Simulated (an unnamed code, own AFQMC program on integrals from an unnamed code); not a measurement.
**NHO (triplet): AFQMC on the coupled-cluster ladder at scale of all distances = 1.725, cc-pVDZ**

How near does AFQMC come to the top of the ladder for NHO (triplet)?

Computed with the unnamed code, Gaussian basis, and an in-house AFQMC program on its integrals; all values are calculated. Level: cc-pVDZ, frozen cores.

Plan: PBE (unrestricted); r2SCAN (unrestricted); PBE0 (unrestricted); B3LYP (unrestricted); wB97M-V (unrestricted); B2PLYP (unrestricted); CCSD(T) on UHF; CCSDT(Q) on UHF; Phaseless AFQMC, CISD trial on UHF; Phaseless AFQMC, single-determinant trial on UHF; CCSD(T) on ROHF; CCSDT(Q) on ROHF; Phaseless AFQMC, CISD trial on ROHF; Phaseless AFQMC, single-determinant trial on ROHF.

3 further runs of the same task are left out: 2 for a known fault of the program, 1 that didn't finish.

**1. The geometry**

The geometry derives from a PBE0/def2-TZVP stationary point (not a proven minimum). All distances are scaled together.

3 atoms, charge 0, spin multiplicity 3.

Atoms are counted from 1 here; the program's logs count them from 0.

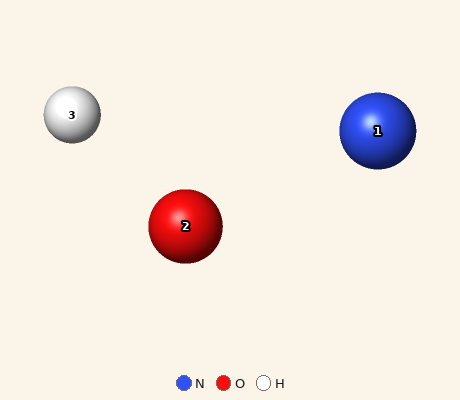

The structure; nitrogen blue, oxygen red, hydrogen white; atoms are numbered from 1 in the order of the file.

**2. PBE (unrestricted)**

in.yaml

```yaml
crystal:
  periodic: [false, false, false]
  atoms:
    - {symbol: N, position_ang: [0.000000, -0.101791, 1.253921]}
    - {symbol: O, position_ang: [0.000000, 0.173093, -0.989115]}
    - {symbol: H, position_ang: [0.000000, -1.333043, -1.724363]}
basis:
  gaussian: {orbitals: cc-pVDZ}
magnetization: {spin_polarized: true, initial_magnetization: 2}
hamiltonian: {xc: {name: PBE}}
output: {orbitals: {seedname: orbitals}}
```

On the command line:

```bash
$ dft run in.yaml --threads 1 --pin off --events-out ev --progress --plain --max-ram 1382MiB
```

Output:

```text
Functional definition: PBE
  name "PBE"
  cite "Perdew, Burke & Ernzerhof, Phys. Rev. Lett. 77, 3865 (1996) doi:10.1103/PhysRevLett.77.3865"
  parent pbe
  parameter kappa = 0.804
  parameter beta = 0.06672455060314922
  exchange = pbe_x(kappa = kappa, mu = beta*pi^2/3)
  correlation = pbe_c(beta = beta)
391 factors; their error is unknown
mean field evaluation 1: about -3530.5858 eV, gradient 4.3e1 eV
mean field evaluation 2: about -3372.1277 eV, gradient 1.4e2 eV
mean field evaluation 4: about -3534.8687 eV, gradient 2.3e1 eV
mean field evaluation 8: about -3539.5509 eV, gradient 8.7e-1 eV
mean field evaluation 16: about -3539.5893 eV, gradient 1.1e-2 eV
mean field evaluation 32: about -3534.5107 eV, gradient 3.1e1 eV
mean field evaluation 64: about -3539.0472 eV, gradient 1.2e-4 eV
mean field evaluation 96: about -3538.8702 eV, gradient 2.4e0 eV
mean field -3539.58925932 eV, -130.0775060602 hartree, gradient 1.2e-5 eV, S^2 2.665145; 9 other end points of the search recorded, 0 dependent functions left out
reference -3539.58927496 eV, -130.0775066349 hartree; 9, 7 occupied and 24, 26 virtual orbitals, 391 factors
Total energy: -3539.58927496 eV, -130.0775066349 hartree
```

Wall time 1.5 s (1 thread of Arm Neoverse V2, shared host).

From the report: ⟨S²⟩ of the determinant 2.665 (pure triplet: 2.00). The determinant is far from a pure spin state, so its energy mixes those of several spin states (harmless only where they are near-degenerate, as at dissociation).

**3. r2SCAN (unrestricted)**

in.yaml: that of step 2 with these lines changed.

```diff
@@ -9,3 +9,2 @@
 magnetization: {spin_polarized: true, initial_magnetization: 2}
-hamiltonian: {xc: {name: PBE}}
-output: {orbitals: {seedname: orbitals}}
+hamiltonian: {xc: {name: r2SCAN}}
```

The command is unchanged.

Output (excerpt; [...] marks lines left out):

```text
Functional definition: r2SCAN
  name "r2SCAN"
  cite "Furness, Kaplan, Ning, Perdew & Sun, J. Phys. Chem. Lett. 11, 8208 (2020) doi:10.1021/acs.jpclett.0c02405"
  cite "Furness, Kaplan, Ning, Perdew & Sun, J. Phys. Chem. Lett. 11, 9248 (2020) doi:10.1021/acs.jpclett.0c03077"
  parent r2scan
[...]
391 factors; their error is unknown
[...]
mean field -3541.92085640 eV, -130.1631906724 hartree, gradient 1.2e-5 eV, S^2 3.034048; 3 other end points of the search recorded, 0 dependent functions left out
reference -3541.92086210 eV, -130.1631908819 hartree; 9, 7 occupied and 24, 26 virtual orbitals, 391 factors
Total energy: -3541.92086210 eV, -130.1631908819 hartree
```

It took 2.6 s on 1 thread of Arm Neoverse V2, shared host.

From the report: ⟨S²⟩ of the determinant 3.034 (pure triplet: 2.00). The determinant is far from a pure spin state, so its energy mixes those of several spin states (harmless only where they are near-degenerate, as at dissociation).

**4. PBE0 (unrestricted)**

in.yaml: that of step 3 with these lines changed.

```diff
@@ -9,2 +9,3 @@
 magnetization: {spin_polarized: true, initial_magnetization: 2}
-hamiltonian: {xc: {name: r2SCAN}}
+hamiltonian: {xc: {name: PBE0}}
+output: {orbitals: {seedname: orbitals}}
```

Launched as before.

Output (excerpt; [...] marks lines left out):

```text
Functional definition: PBE0
  name "PBE0"
  cite "Adamo & Barone, J. Chem. Phys. 110, 6158 (1999) doi:10.1063/1.478522"
  cite "Perdew, Burke & Ernzerhof, Phys. Rev. Lett. 77, 3865 (1996) doi:10.1103/PhysRevLett.77.3865"
  parent pbe
[...]
313 factors; integrals over basis functions are off by at most 1.1e-3 eV
[...]
mean field -3539.57364028 eV, -130.0769320711 hartree, gradient 1.5e-5 eV, S^2 3.124171; 10 other end points of the search recorded, 0 dependent functions left out
reference -3539.57365296 eV, -130.0769325370 hartree; 9, 7 occupied and 24, 26 virtual orbitals, 313 factors
Total energy: -3539.57365296 eV, -130.0769325370 hartree
```

It took 4.1 s on 1 thread of Arm Neoverse V2, shared host.

From the report: ⟨S²⟩ of the determinant 3.124 (pure triplet: 2.00). The determinant is far from a pure spin state, so its energy mixes those of several spin states (harmless only where they are near-degenerate, as at dissociation).

**5. B3LYP (unrestricted)**

in.yaml: that of step 4 with these lines changed.

```diff
@@ -9,3 +9,2 @@
 magnetization: {spin_polarized: true, initial_magnetization: 2}
-hamiltonian: {xc: {name: PBE0}}
-output: {orbitals: {seedname: orbitals}}
+hamiltonian: {xc: {name: B3LYP}}
```

Same command.

Output (excerpt; [...] marks lines left out):

```text
Functional definition: B3LYP
  name "B3LYP"
  cite "Stephens, Devlin, Chabalowski & Frisch, J. Phys. Chem. 98, 11623 (1994) doi:10.1021/j100096a001"
  cite "Becke, Phys. Rev. A 38, 3098 (1988) doi:10.1103/PhysRevA.38.3098"
  cite "Lee, Yang & Parr, Phys. Rev. B 37, 785 (1988) doi:10.1103/PhysRevB.37.785"
  cite "Vosko, Wilk & Nusair, Can. J. Phys. 58, 1200 (1980) doi:10.1139/p80-159"
[...]
313 factors; integrals over basis functions are off by at most 1.1e-3 eV
[...]
mean field -3543.51546135 eV, -130.2217913236 hartree, gradient 1.2e-5 eV, S^2 2.997454; 3 other end points of the search recorded, 0 dependent functions left out
reference -3543.51559075 eV, -130.2217960790 hartree; 9, 7 occupied and 24, 26 virtual orbitals, 313 factors
Total energy: -3543.51559075 eV, -130.2217960790 hartree
```

Wall time 0.93 s (1 thread of Arm Neoverse V2, shared host).

From the report: ⟨S²⟩ of the determinant 2.997 (pure triplet: 2.00). The determinant is far from a pure spin state, so its energy mixes those of several spin states (harmless only where they are near-degenerate, as at dissociation).

**6. wB97M-V (unrestricted)**

in.yaml: that of step 5 with these lines changed.

```diff
@@ -9,2 +9,3 @@
 magnetization: {spin_polarized: true, initial_magnetization: 2}
-hamiltonian: {xc: {name: B3LYP}}
+hamiltonian: {xc: {name: wB97M-V}}
+output: {orbitals: {seedname: orbitals}}
```

Launched as before.

Output (excerpt; [...] marks lines left out):

```text
Functional definition: wB97M-V
  name "wB97M-V"
  cite "Mardirossian & Head-Gordon, J. Chem. Phys. 144, 214110 (2016) doi:10.1063/1.4952647"
  cite "Becke, J. Chem. Phys. 107, 8554 (1997) doi:10.1063/1.475007"
  cite "Vydrov & Van Voorhis, J. Chem. Phys. 133, 244103 (2010) doi:10.1063/1.3521275"
  # Of w^i u^j: cxij and so on, Table III.
[...]
  gx(w, u) = 1 - cx + cx01*u + cx10*w
  gss(w, u) = css00 + css04*u^4 + css10*w + css20*w^2 + css43*w^4*u^3
  gos(w, u) = cos00 + cos10*w + (cos20 + cos21*u)*w^2 + (cos60 + cos61*u)*w^6
[...]
      + integral(e_c_pw_mod_opposite_spin*gos(b97_w_opposite, b97_u_opposite)) + vv10(b, c)
313 factors; integrals over basis functions are off by at most 1.1e-3 eV
75 factors; integrals over basis functions are off by at most 2.2e-5 eV
[...]
mean field -3542.23711403 eV, -130.1748129261 hartree, gradient 2.1e-5 eV, S^2 3.064172; 3 other end points of the search recorded, 0 dependent functions left out
reference -3542.23713408 eV, -130.1748136628 hartree; 9, 7 occupied and 24, 26 virtual orbitals, 313 factors
Total energy: -3542.23713408 eV, -130.1748136628 hartree
```

Run time: 3.8 s. Hardware: 1 thread of Arm Neoverse V2, shared host.

From the report: ⟨S²⟩ of the determinant 3.064 (pure triplet: 2.00). The determinant is far from a pure spin state, so its energy mixes those of several spin states (harmless only where they are near-degenerate, as at dissociation).

**7. B2PLYP (unrestricted)**

in.yaml: that of step 6 with these lines changed.

```diff
@@ -9,3 +9,3 @@
 magnetization: {spin_polarized: true, initial_magnetization: 2}
-hamiltonian: {xc: {name: wB97M-V}}
-output: {orbitals: {seedname: orbitals}}
+hamiltonian: {xc: {name: B2PLYP}}
+correlation: {electrons: outside_noble_gas}
```

The command is unchanged.

Output (excerpt; [...] marks lines left out):

```text
Functional definition: B2PLYP
  name "B2PLYP"
  cite "Grimme, J. Chem. Phys. 124, 034108 (2006) doi:10.1063/1.2148954"
  cite "Becke, Phys. Rev. A 38, 3098 (1988) doi:10.1103/PhysRevA.38.3098"
  cite "Lee, Yang & Parr, Phys. Rev. B 37, 785 (1988) doi:10.1103/PhysRevB.37.785"
[...]
313 factors; integrals over basis functions are off by at most 1.1e-3 eV
[...]
mean field -3538.51618172 eV, -130.0380711858 hartree, gradient 1.3e-6 eV, S^2 3.412021; 12 other end points of the search recorded, 0 dependent functions left out
2 core orbitals not correlated: weight in the atoms' cores, before any rotation towards them, 1.000 or more for the frozen orbitals, at most 0.000 for the correlated occupied ones
reference -3538.51626750 eV, -130.0380743382 hartree; 7, 5 occupied and 24, 26 virtual orbitals, 313 factors
second order -6.76327511 eV of doubles, -0.00000000 eV of singles
Total energy: -3540.34235178 eV, -130.1051816977 hartree
```

It took 4.1 s on 1 thread of Arm Neoverse V2, shared host.

From the report: ⟨S²⟩ of the determinant 3.412 (pure triplet: 2.00). The determinant is far from a pure spin state, so its energy mixes those of several spin states (harmless only where they are near-degenerate, as at dissociation).

**8. CCSD(T) on UHF**

in.yaml: that of step 7 with these lines changed.

```diff
@@ -9,3 +9,2 @@
 magnetization: {spin_polarized: true, initial_magnetization: 2}
-hamiltonian: {xc: {name: B2PLYP}}
-correlation: {electrons: outside_noble_gas}
+correlation: {method: ccsd_t, electrons: outside_noble_gas, hamiltonian_folder: ham}
```

The command is unchanged.

Output (excerpt; [...] marks lines left out):

```text
Functional definition: HF
  name "HF"
  cite "Fock, Z. Phys. 61, 126 (1930) doi:10.1007/BF01340294"
  parent pbe
[...]
313 factors; integrals over basis functions are off by at most 1.1e-3 eV
[...]
mean field -3528.89865077 eV, -129.6846334422 hartree, gradient 2.2e-6 eV, S^2 3.696873; 26 other end points of the search recorded, 0 dependent functions left out
determinant -3528.89865077 eV, -129.6846334422 hartree, with singles and doubles -3535.35938540 eV, -129.9220610609 hartree
determinant -3528.57836576 eV, -129.6728631854 hartree, with singles and doubles -3534.95931218 eV, -129.9073586411 hartree
determinant -3528.08539209 eV, -129.6547467373 hartree, with singles and doubles -3535.13872482 eV, -129.9139519340 hartree
determinant -3527.78961708 eV, -129.6438772061 hartree, with singles and doubles -3533.65502273 eV, -129.8594268879 hartree
[...]
determinant -3528.89865077 eV, -129.6846334422 hartree, with singles and doubles -3535.44687664 eV, -129.9252763046 hartree
determinant -3528.57836576 eV, -129.6728631854 hartree, with singles and doubles -3535.04622433 eV, -129.9105526037 hartree
determinant -3528.08539209 eV, -129.6547467373 hartree, with singles and doubles -3535.33283191 eV, -129.9210852382 hartree
determinant -3527.31320093 eV, -129.6263692354 hartree, with singles and doubles -3535.42657998 eV, -129.9245304160 hartree
2 core orbitals not correlated: weight in the atoms' cores, before any rotation towards them, 1.000 or more for the frozen orbitals, at most 0.000 for the correlated occupied ones
reference -3528.89865077 eV, -129.6846334422 hartree; 7, 5 occupied and 24, 26 virtual orbitals, 313 factors
second order -5.14199585 eV of doubles, -0.00000000 eV of singles
cycle   1  -6.54822455 eV  change    1.3e-6 eV  update   4.4e-6
perturbative correction -0.17840493 eV, -0.0065562604 hartree
Total energy: -3535.62528025 eV, -129.9318325162 hartree
```

Run time: 5.5 s. Hardware: 1 thread of Arm Neoverse V2, shared host.

From the report: ⟨S²⟩ of the determinant 3.697 (pure triplet: 2.00); correlation -6.7266 eV; T1 0.066; largest double amplitude 0.20. The determinant is far from a pure spin state, so its energy mixes those of several spin states (harmless only where they are near-degenerate, as at dissociation).

This run also writes the integrals to the folder ham.

**9. CCSDT(Q) on UHF**

in.yaml: that of step 8 with these lines changed.

```diff
@@ -9,2 +9,2 @@
 magnetization: {spin_polarized: true, initial_magnetization: 2}
-correlation: {method: ccsd_t, electrons: outside_noble_gas, hamiltonian_folder: ham}
+correlation: {method: ccsdt_q, electrons: outside_noble_gas}
```

Launched as before.

Output (excerpt; [...] marks lines left out):

```text
Functional definition: HF
  name "HF"
  cite "Fock, Z. Phys. 61, 126 (1930) doi:10.1007/BF01340294"
  parent pbe
[...]
535 factors; integrals over basis functions are off by at most 2.3e-7 eV
[...]
mean field -3528.89869905 eV, -129.6846352167 hartree, gradient 2.2e-6 eV, S^2 3.696874; 23 other end points of the search recorded, 0 dependent functions left out
determinant -3528.89869905 eV, -129.6846352167 hartree, with singles and doubles -3535.35943191 eV, -129.9220627701 hartree
determinant -3528.57841999 eV, -129.6728651782 hartree, with singles and doubles -3534.95936715 eV, -129.9073606612 hartree
determinant -3528.08545064 eV, -129.6547488889 hartree, with singles and doubles -3535.13877382 eV, -129.9139537348 hartree
determinant -3527.78966484 eV, -129.6438789612 hartree, with singles and doubles -3533.65506813 eV, -129.8594285563 hartree
[...]
determinant -3528.57841999 eV, -129.6728651782 hartree, with singles and doubles -3535.04628051 eV, -129.9105546684 hartree
determinant -3528.08545064 eV, -129.6547488889 hartree, with singles and doubles -3535.33287962 eV, -129.9210869914 hartree
determinant -3527.31324410 eV, -129.6263708219 hartree, with singles and doubles -3535.42662772 eV, -129.9245321705 hartree
2 core orbitals not correlated: weight in the atoms' cores, before any rotation towards them, 1.000 or more for the frozen orbitals, at most 0.000 for the correlated occupied ones
reference -3528.89869905 eV, -129.6846352167 hartree; 7, 5 occupied and 24, 26 virtual orbitals, 535 factors
second order -5.14200135 eV of doubles, -0.00000000 eV of singles
cycle   1  -5.82754345 eV  change   -6.9e-1 eV  update   6.7e-2
[...]
cycle   9  -6.83959745 eV  change   -4.8e-7 eV  update   1.4e-7
perturbative correction -0.02837566 eV, -0.0010427864 hartree
Total energy: -3535.76667216 eV, -129.9370285732 hartree
```

It took 40 s on 1 thread of Arm Neoverse V2, shared host; peak memory 0.32 GiB.

From the report: ⟨S²⟩ of the determinant 3.697 (pure triplet: 2.00); correlation -6.8680 eV; T1 0.082; largest double amplitude 0.27. The determinant is far from a pure spin state, so its energy mixes those of several spin states (harmless only where they are near-degenerate, as at dissociation).

**10. Phaseless AFQMC, CISD trial on UHF**

It reads the integrals that the CCSD(T) run on this determinant wrote.

On the command line:

```bash
$ afqmc ham --method phaseless --trial cisd --walkers 60 --populations 1 --least-time 40 --time-step 0.005 --steps-per-block 50 --equilibration-blocks 40 --max-blocks 300 --target-error 0.00084 --factor-cut 1e-05 --start spin_pure --seed 8970 --release-times 0.24,0.51,0.99,1.62,2.4 --release-step 0.03 --release-every 4 --taylor-order 6
```

Output:

```text
orbitals 31  electrons 7 5  factors 197 of 313
reference energy -129.68463344 Eh
CCSD correlation -0.24064266 Eh in 22 cycles, weight of the determinant in the CISD state 0.7631
energy of the start -129.857997 Eh
 block  time / (1/Eh)  mean weight  energy / Eh
     1     0.250  1.0010  -129.908426
     2     0.500  0.9999  -129.918534
     3     0.750  1.0012  -129.918429
     4     1.000  1.0008  -129.920598
     5     1.250  1.0000  -129.929882
     6     1.500  0.9959  -129.938614
     7     1.750  0.9996  -129.934787
     8     2.000  0.9985  -129.940777
     9     2.250  0.9974  -129.950316
    10     2.500  1.0007  -129.951311
    11     2.750  1.0026  -129.938054
    16     4.000  0.9995  -129.953487
    21     5.250  1.0012  -129.943842
    26     6.500  1.0011  -129.933686
    31     7.750  0.9979  -129.933980
    36     9.000  1.0002  -129.939196
    41    10.250  0.9976  -129.947790
    46    11.500  1.0001  -129.931579
    51    12.750  0.9980  -129.950080
    56    14.000  1.0000  -129.944987
    61    15.250  1.0026  -129.939566
    66    16.500  1.0012  -129.934338
    71    17.750  1.0022  -129.935685
    76    19.000  0.9945  -129.952311
    81    20.250  0.9995  -129.934619
    86    21.500  1.0023  -129.934455
    91    22.750  0.9990  -129.936400
    96    24.000  0.9965  -129.943325
   101    25.250  0.9996  -129.937333
   106    26.500  0.9997  -129.943076
   111    27.750  0.9986  -129.932287
   116    29.000  0.9995  -129.928150
   121    30.250  0.9953  -129.940924
   126    31.500  0.9988  -129.942536
   131    32.750  1.0014  -129.931568
   136    34.000  1.0008  -129.926336
   141    35.250  1.0001  -129.936733
   146    36.500  0.9967  -129.936880
   151    37.750  0.9990  -129.954455
   156    39.000  0.9999  -129.943130
   161    40.250  1.0038  -129.939767
   166    41.500  1.0025  -129.939185
   171    42.750  1.0033  -129.930519
   176    44.000  0.9985  -129.939905
   181    45.250  0.9965  -129.940434
   186    46.500  1.0002  -129.925644
   191    47.750  1.0034  -129.943779
   196    49.000  1.0048  -129.947330
blocks merged  error / Eh  count
     1  0.000566  160
     2  0.000661  80
     4  0.000800  40
     8  0.000810  20
    16  0.000699  10
released: time / (1/Eh)  energy / Eh  error  mean overlap
  0.24  -129.940018  0.001392  1.0065
  0.51  -129.939867  0.001278  1.0189
  0.99  -129.943641  0.001618  1.0214
  1.62  -129.944147  0.002500  1.0050
  2.40  -129.937535  0.002241  1.0544
energy -129.938718 +/- 0.000810 Eh
```

Energy -3535.8126 ± 0.0220 eV. Caveats: constraint bias not in the error.

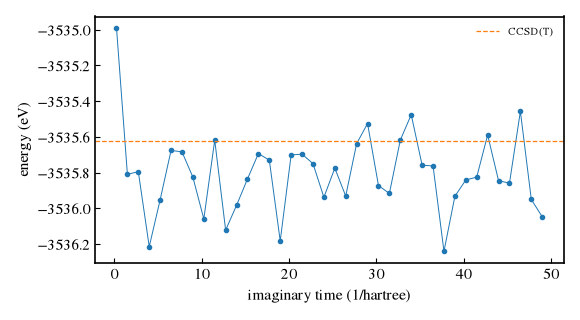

Block energies along the walk.

**11. Phaseless AFQMC, single-determinant trial on UHF**

It reads the integrals that the CCSD(T) run on this determinant wrote.

On the command line:

```bash
$ afqmc ham --method phaseless --trial hf --walkers 120 --populations 1 --least-time 40 --time-step 0.005 --steps-per-block 20 --equilibration-blocks 160 --max-blocks 600 --target-error 0.00252 --factor-cut 1e-05 --start spin_pure --seed 7112 --taylor-order 6
```

Output:

```text
orbitals 31  electrons 7 5  factors 197 of 313
reference energy -129.68463344 Eh
CCSD correlation -0.24064266 Eh in 22 cycles, weight of the determinant in the CISD state 0.7631
energy of the start -129.709972 Eh
 block  time / (1/Eh)  mean weight  energy / Eh
     1     0.100  1.0020  -129.785833
     2     0.200  1.0013  -129.843015
     3     0.300  1.0020  -129.871257
     4     0.400  1.0021  -129.901007
     5     0.500  1.0008  -129.921238
     6     0.600  1.0017  -129.941258
     7     0.700  1.0010  -129.929215
     8     0.800  1.0011  -129.933065
     9     0.900  0.9999  -129.936425
    10     1.000  1.0008  -129.935796
    15     1.500  0.9977  -129.947022
    29     2.900  1.0022  -129.974194
    43     4.300  1.0010  -129.924280
    57     5.700  0.9998  -129.921808
    71     7.100  0.9978  -129.940087
    85     8.500  0.9981  -129.965184
    99     9.900  0.9986  -129.930815
   113    11.300  0.9994  -129.920698
   127    12.700  1.0012  -129.934190
   141    14.100  0.9997  -129.908247
   155    15.500  0.9975  -129.941985
   169    16.900  1.0004  -129.970120
   183    18.300  0.9982  -129.932527
   197    19.700  1.0001  -129.960713
   211    21.100  0.9993  -129.957722
   225    22.500  1.0002  -129.911942
   239    23.900  0.9959  -129.967580
   253    25.300  0.9987  -129.951060
   267    26.700  0.9975  -129.923540
   281    28.100  1.0001  -129.936713
   295    29.500  1.0012  -129.934966
   309    30.900  1.0010  -129.935620
   323    32.300  1.0024  -129.914387
   337    33.700  1.0014  -129.976985
   351    35.100  1.0007  -129.922446
   365    36.500  1.0004  -129.962446
   379    37.900  0.9989  -129.934101
   393    39.300  0.9993  -129.900988
   407    40.700  0.9969  -129.944108
   421    42.100  0.9989  -129.923423
   435    43.500  1.0028  -129.945507
   449    44.900  1.0022  -129.925843
   463    46.300  0.9969  -129.925937
   477    47.700  0.9994  -129.934151
   491    49.100  0.9992  -129.971579
   505    50.500  1.0027  -129.949829
   519    51.900  0.9984  -129.947859
   533    53.300  0.9967  -129.924409
   547    54.700  0.9979  -129.919588
blocks merged  error / Eh  count
     1  0.001000  400
     2  0.001339  200
     4  0.001713  100
     8  0.002088  50
    16  0.002317  25
    32  0.001880  12
energy -129.940406 +/- 0.002317 Eh
```

Energy -3535.8586 ± 0.0630 eV. Caveats: constraint bias not in the error.

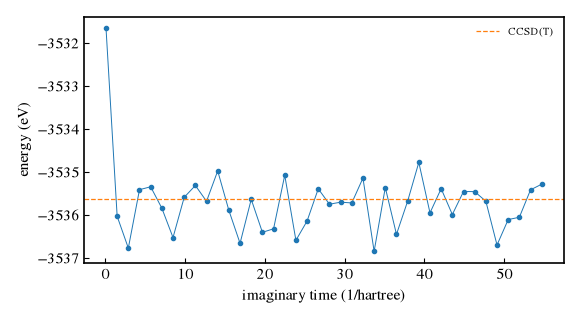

Block energies along the walk.

[end of part 1 of 2]
